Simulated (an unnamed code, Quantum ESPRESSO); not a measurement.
# TlBr (Pm-3m): from the cell to the phonon bands

How does TlBr (Pm-3m) vibrate, and is this structure a minimum?

Main program and level: Quantum ESPRESSO 7.5; DFT LDA, scalar-relativistic, plane waves, PseudoDojo norm-conserving pseudopotentials.

### Step 1. The structure

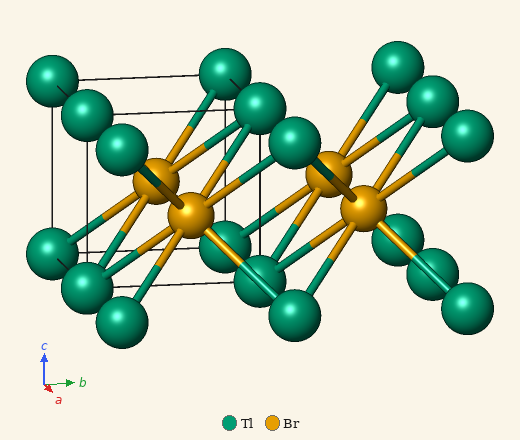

Start, viewed slightly off an axis; thallium teal, bromine orange. 2×2×1 cells are drawn. Some periodic images of atoms are drawn too.

Coordinates:

```cif
data_structure
_symmetry_space_group_name_H-M 'P 1'
_symmetry_Int_Tables_number 1
_cell_length_a 3.9800
_cell_length_b 3.9800
_cell_length_c 3.9800
_cell_angle_alpha 90.000
_cell_angle_beta 90.000
_cell_angle_gamma 90.000
_cell_volume 63.04
loop_
_atom_site_label
_atom_site_type_symbol
_atom_site_fract_x
_atom_site_fract_y
_atom_site_fract_z
_atom_site_occupancy
Tl1 Tl 0.00000 0.00000 0.00000 1
Br2 Br 0.50000 0.50000 0.50000 1
```

### Step 2. A first look

Before anything dear is run, a loose run with smearing shows whether this is a metal and how far the cell is from rest.

The input, probe.in:

```
&CONTROL
  calculation = 'scf'
  prefix      = 'x'
  outdir      = './tmp'
  pseudo_dir  = './pseudo'
  tprnfor     = .true.
  tstress     = .true.
  verbosity   = 'high'
/
&SYSTEM
  ibrav       = 1
  celldm(1)   = 7.52110998
  nat         = 2
  ntyp        = 2
  ecutwfc     = 54.0
  occupations = 'smearing'
  smearing    = 'gaussian'
  degauss     = 0.01
/
&ELECTRONS
  conv_thr         = 1.0d-07
  mixing_beta      = 0.7
  electron_maxstep = 100
/
ATOMIC_SPECIES
 Tl    204.3800  Tl.upf
 Br     79.9040  Br.upf
ATOMIC_POSITIONS crystal
 Tl     0.000000000   0.000000000   0.000000000
 Br     0.500000000   0.500000000   0.500000000
K_POINTS automatic
 4 4 4 0 0 0
```

Run with:

```sh
$ OMP_NUM_THREADS=1 mpirun -n 2 pw.x -nk 2 -in probe.in > probe.out
```

Log:

```text
[banners, grids, parts of the stress and lines that vanish by symmetry left out]
Program PWSCF v.7.5
     bravais-lattice index     =            1
     lattice parameter (alat)  =       7.5211  a.u.
[...]
kinetic-energy cutoff     =      54.0000  Ry
     charge density cutoff     =     216.0000  Ry
     scf convergence threshold =      1.0E-07
[...]
Exchange-correlation= SLA  PW   NOGX NOGC
                           (   1   4   0   0   0   0   0)
[...]
48 Sym. Ops., with inversion, found
[...]
(     0          1          0      )
                  (     0          0          1      )
[...]
(  0.0000000  1.0000000  0.0000000 )
                  (  0.0000000  0.0000000  1.0000000 )
[...]
(     0         -1          0      )
                  (     0          0          1      )
[...]
(  0.0000000 -1.0000000  0.0000000 )
[...]
(     0          0          1      )
                  (     1          0          0      )
[...]
( -1.0000000  0.0000000  0.0000000 )
                  (  0.0000000  1.0000000  0.0000000 )
[...]
number of k points=    10  Gaussian smearing, width (Ry)=  0.0100
[...]
End of self-consistent calculation
[...]
the Fermi energy is     5.7768 ev
!    total energy              =    -153.01974765 Ry
[...]
convergence has been achieved in   7 iterations
[...]
atom    1 type  1   force =     0.00000000    0.00000000    0.00000000
     atom    2 type  2   force =     0.00000000    0.00000000    0.00000000
[...]
Total force =     0.000000     Total SCF correction =     0.000000
[...]
total   stress  (Ry/bohr**3)                   (kbar)     P=      -27.32
[...]
XML data file, charge density, pseudopotentials, collected wavefunctions

   JOB DONE.
```

Wall time 5.3 s (2 MPI ranks of Arm Neoverse N1, shared host).

Read from the output:

```
volume per atom   : 31.52 Å³
pressure          : -2.732 GPa
gap on the k-mesh : 1.664 eV
```

A gap of 1.7 eV opens on this mesh, so the crystal is taken as an insulator; the start stands at -2.7 GPa.

### Step 3. Relaxing the cell and atoms

The harmonic expansion starts where the forces on the atoms vanish, and stress shifts the frequencies, so cell and atoms are relaxed with tight thresholds.

The input, relax.in:

```
&CONTROL
  calculation   = 'vc-relax'
  prefix        = 'x'
  outdir        = './tmp'
  pseudo_dir    = './pseudo'
  tprnfor       = .true.
  tstress       = .true.
  forc_conv_thr = 2.0d-05
  etot_conv_thr = 1.0d-07
  nstep         = 40
/
&SYSTEM
  ibrav       = 1
  celldm(1)   = 7.52110998
  nat         = 2
  ntyp        = 2
  ecutwfc     = 54.0
  occupations = 'fixed'
  nbnd        = 12
/
&ELECTRONS
  conv_thr         = 1.0d-11
  mixing_beta      = 0.7
  electron_maxstep = 100
/
&IONS
/
&CELL
  press_conv_thr = 0.1
/
ATOMIC_SPECIES
 Tl    204.3800  Tl.upf
 Br     79.9040  Br.upf
ATOMIC_POSITIONS crystal
 Tl     0.000000000   0.000000000   0.000000000
 Br     0.500000000   0.500000000   0.500000000
K_POINTS automatic
 6 6 6 0 0 0
```

Run with:

```sh
$ OMP_NUM_THREADS=1 mpirun -n 2 pw.x -nk 2 -in relax.in > relax.out
```

Log:

```text
[banners, grids, parts of the stress and lines that vanish by symmetry left out]
[banner, memory and clock lines left out]
Program PWSCF v.7.5

[...]
kinetic-energy cutoff     =      54.0000  Ry
     charge density cutoff     =     216.0000  Ry
     scf convergence threshold =      1.0E-11
[...]
energy convergence thresh.=      1.0E-07
     force convergence thresh. =      2.0E-05
     press convergence thresh. =      1.0E-01
     Exchange-correlation= SLA  PW   NOGX NOGC
                           (   1   4   0   0   0   0   0)
[...]
48 Sym. Ops., with inversion, found
[...]
number of k points=    20
[...]
End of self-consistent calculation
[...]
highest occupied, lowest unoccupied level (ev):     4.9674    6.6412
!    total energy              =    -153.02074902 Ry
[...]
convergence has been achieved in  11 iterations
[...]
atom    1 type  1   force =     0.00000000    0.00000000    0.00000000
     atom    2 type  2   force =     0.00000000    0.00000000    0.00000000
     Total force =     0.000000     Total SCF correction =     0.000000
[...]
total   stress  (Ry/bohr**3)                   (kbar)     P=      -28.67
[...]
number of bfgs steps    =   0
[...]
CELL_PARAMETERS (alat=  7.52110998)
[...]
ATOMIC_POSITIONS (crystal)
Tl               0.0000000000        0.0000000000        0.0000000000
Br               0.5000000000        0.5000000000        0.5000000000
[...]
New effective cutoffs (rho, wfc):  217.77   54.52
[...]
End of self-consistent calculation
[...]
highest occupied, lowest unoccupied level (ev):     5.1704    6.8064
!    total energy              =    -153.02189322 Ry
[...]
convergence has been achieved in   7 iterations
[...]
atom    1 type  1   force =     0.00000000    0.00000000    0.00000000
     atom    2 type  2   force =     0.00000000    0.00000000    0.00000000
     Total force =     0.000000     Total SCF correction =     0.000000
[...]
total   stress  (Ry/bohr**3)                   (kbar)     P=      -25.70
[...]
number of bfgs steps    =   1
[...]
WARNING: bfgs curvature condition failed, Theta= 0.901
[...]
CELL_PARAMETERS (alat=  7.52110998)
[...]
ATOMIC_POSITIONS (crystal)
Tl               0.0000000000        0.0000000000        0.0000000000
Br               0.5000000000        0.5000000000        0.5000000000
[...]
New effective cutoffs (rho, wfc):  221.00   55.33
[...]
End of self-consistent calculation
[...]
highest occupied, lowest unoccupied level (ev):     5.4843    7.0613
!    total energy              =    -153.02334485 Ry
[...]
convergence has been achieved in  10 iterations
[...]
atom    1 type  1   force =     0.00000000    0.00000000    0.00000000
     atom    2 type  2   force =     0.00000000    0.00000000    0.00000000
     Total force =     0.000000     Total SCF correction =     0.000000
[...]
total   stress  (Ry/bohr**3)                   (kbar)     P=      -20.77
[...]
number of bfgs steps    =   2
[...]
CELL_PARAMETERS (alat=  7.52110998)
[...]
ATOMIC_POSITIONS (crystal)
[...]
New effective cutoffs (rho, wfc):  225.99   56.58
[...]
End of self-consistent calculation
[...]
Total force =     0.000000     Total SCF correction =     0.000000
[...]
total   stress  (Ry/bohr**3)                   (kbar)     P=        2.14
[...]
number of bfgs steps    =   4
[...]
CELL_PARAMETERS (alat=  7.52110998)
[...]
ATOMIC_POSITIONS (crystal)
[...]
New effective cutoffs (rho, wfc):  231.91   58.06
[...]
highest occupied, lowest unoccupied level (ev):     6.5756    7.9441
!    total energy              =    -153.02552711 Ry
[...]
convergence has been achieved in   9 iterations
[...]
atom    1 type  1   force =     0.00000000    0.00000000    0.00000000
     atom    2 type  2   force =     0.00000000    0.00000000    0.00000000
     Total force =     0.000000     Total SCF correction =     0.000000
[...]
total   stress  (Ry/bohr**3)                   (kbar)     P=       -0.17
[...]
number of bfgs steps    =   5
[...]
CELL_PARAMETERS (alat=  7.52110998)
[...]
ATOMIC_POSITIONS (crystal)
[...]
New effective cutoffs (rho, wfc):  231.99   58.08
[...]
highest occupied, lowest unoccupied level (ev):     6.5834    7.9503
!    total energy              =    -153.02552722 Ry
[...]
convergence has been achieved in   7 iterations
[...]
atom    1 type  1   force =     0.00000000    0.00000000    0.00000000
     atom    2 type  2   force =     0.00000000    0.00000000    0.00000000
     Total force =     0.000000     Total SCF correction =     0.000000
[...]
total   stress  (Ry/bohr**3)                   (kbar)     P=       -0.00
[...]
number of bfgs steps    =   6
[...]
small trust_radius: resetting bfgs history
[...]
CELL_PARAMETERS (alat=  7.52110998)
[...]
ATOMIC_POSITIONS (crystal)
[...]
New effective cutoffs (rho, wfc):  231.99   58.08
[...]
End of self-consistent calculation
[...]
highest occupied, lowest unoccupied level (ev):     6.5834    7.9504
!    total energy              =    -153.02552722 Ry
[...]
convergence has been achieved in   3 iterations
[...]
atom    1 type  1   force =     0.00000000    0.00000000    0.00000000
     atom    2 type  2   force =     0.00000000    0.00000000    0.00000000
     Total force =     0.000000     Total SCF correction =     0.000000
[...]
total   stress  (Ry/bohr**3)                   (kbar)     P=       -0.00
[...]
bfgs converged in   8 scf cycles and   7 bfgs steps
[...]
End of BFGS Geometry Optimization
     Final enthalpy           =    -153.0255272186 Ry
     File ./tmp/x.bfgs deleted, as requested
[...]
CELL_PARAMETERS (alat=  7.52110998)
[...]
ATOMIC_POSITIONS (crystal)
Tl               0.0000000000        0.0000000000        0.0000000000
Br               0.5000000000        0.5000000000        0.5000000000
[...]
Final scf calculation at the relaxed structure.
[...]
kinetic-energy cutoff     =      54.0000  Ry
     charge density cutoff     =     216.0000  Ry
     scf convergence threshold =      1.0E-13
[...]
press convergence thresh. =      1.0E-01
     Exchange-correlation= SLA  PW   NOGX NOGC
                           (   1   4   0   0   0   0   0)
[...]
48 Sym. Ops., with inversion, found
[...]
number of k points=    20
[...]
c_bands:  1 eigenvalues not converged
     c_bands:  1 eigenvalues not converged
[...]
End of self-consistent calculation
[...]
highest occupied, lowest unoccupied level (ev):     6.5840    7.9503
!    total energy              =    -153.02533974 Ry
[...]
convergence has been achieved in  12 iterations
[...]
atom    1 type  1   force =     0.00000000    0.00000000    0.00000000
     atom    2 type  2   force =     0.00000000    0.00000000    0.00000000
     Total force =     0.000000     Total SCF correction =     0.000000
[...]
total   stress  (Ry/bohr**3)                   (kbar)     P=       -0.79
[...]
XML data file, charge density, pseudopotentials, collected wavefunctions
```

The job ended after 74 s (2 MPI ranks).

The steps of the relaxation:

```csv
step,energy less that of the first step (eV),largest force (eV/Å),pressure (GPa),volume (Å³)
1,0.0000,0.0000,-2.87,63.04
2,-0.0156,0.0000,-2.57,62.13
3,-0.0353,0.0000,-2.08,60.77
4,-0.0561,0.0000,-1.22,58.77
5,-0.0648,0.0000,0.21,56.16
6,-0.0650,0.0000,-0.02,56.53
7,-0.0650,0.0000,0.00,56.50
8,-0.0650,0.0000,0.00,56.50
9,-0.0625,0.0000,-0.08,56.50
```

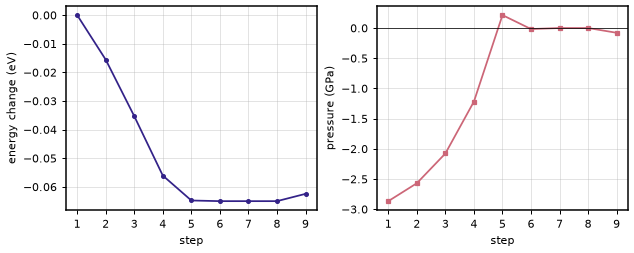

Energy and pressure along the relaxation.

```
conventional cell, symmetrised  before  after   change
                         a (Å)   3.980  3.837   -3.6 %
                         b (Å)   3.980  3.837   -3.6 %
                         c (Å)   3.980  3.837   -3.6 %
              volume (Å³/atom)   31.52  28.25  -10.4 %
```

Final coordinates:

```
Tl Br
1.0
     3.83731    0.00000    0.00000
     0.00000    3.83731    0.00000
     0.00000    0.00000    3.83731
Tl Br
1 1
Direct
  0.00000 0.00000 0.00000
  0.50000 0.50000 0.50000
```

The last row of the table of steps is pw.x's closing run on a basis chosen anew for the final cell, so its energy can jump.

Numbers from this step:

- volume per atom: 28.25 Å³
- pressure: -0.079 GPa
- gap on the k-mesh: 1.366 eV

The volume changes by -10.4 % from the cell with which this run began.

### Step 4. Self-consistent run for the response

Perturbation theory inherits every error of the wavefunctions, so the threshold is set near the limit of the arithmetic. With a gap, occupations are fixed, which also allows the response to an electric field.

The input, scf.in:

```
&CONTROL
  calculation = 'scf'
  prefix      = 'x'
  outdir      = './tmp'
  pseudo_dir  = './pseudo'
  tprnfor     = .true.
  tstress     = .true.
/
&SYSTEM
  ibrav       = 1
  celldm(1)   = 7.25146891
  nat         = 2
  ntyp        = 2
  ecutwfc     = 54.0
  occupations = 'fixed'
  nbnd        = 12
/
&ELECTRONS
  conv_thr         = 1.0d-12
  mixing_beta      = 0.7
  electron_maxstep = 100
/
ATOMIC_SPECIES
 Tl    204.3800  Tl.upf
 Br     79.9040  Br.upf
ATOMIC_POSITIONS crystal
 Tl     0.000000000   0.000000000   0.000000000
 Br     0.500000000   0.500000000   0.500000000
K_POINTS automatic
 6 6 6 0 0 0
```

Run with:

```sh
$ OMP_NUM_THREADS=1 mpirun -n 2 pw.x -nk 2 -in scf.in > scf.out
```

Log:

```text
[banners, grids, parts of the stress and lines that vanish by symmetry left out]
[banner, memory and clock lines left out]
Program PWSCF v.7.5

[...]
kinetic-energy cutoff     =      54.0000  Ry
     charge density cutoff     =     216.0000  Ry
     scf convergence threshold =      1.0E-12
[...]
Exchange-correlation= SLA  PW   NOGX NOGC
                           (   1   4   0   0   0   0   0)
[...]
48 Sym. Ops., with inversion, found
[...]
number of k points=    20
[...]
End of self-consistent calculation
[...]
highest occupied, lowest unoccupied level (ev):     6.5840    7.9503
!    total energy              =    -153.02533974 Ry
[...]
convergence has been achieved in  11 iterations
[...]
atom    1 type  1   force =     0.00000000    0.00000000    0.00000000
     atom    2 type  2   force =     0.00000000    0.00000000    0.00000000
     Total force =     0.000000     Total SCF correction =     0.000000
[...]
total   stress  (Ry/bohr**3)                   (kbar)     P=       -0.79
[...]
XML data file, charge density, pseudopotentials, collected wavefunctions
```

Elapsed: 12 s, on 2 MPI ranks; 21 s of CPU time.

The cell stands at -0.079 GPa, close enough for phonons.

(Part 1 of 4 ends here.)

[Host names and launcher messages were left out of these logs when they were recorded.]

[Logs are printed without paths, hosts, clocks, repeated set-up lines and the standing remarks that a program may print on its own settings, such as how far it seeks lower states.]

[Hosts, paths, dates, database ids (printed as entryN), source tags and the programs' standing remarks are cut or masked in the printed files.]
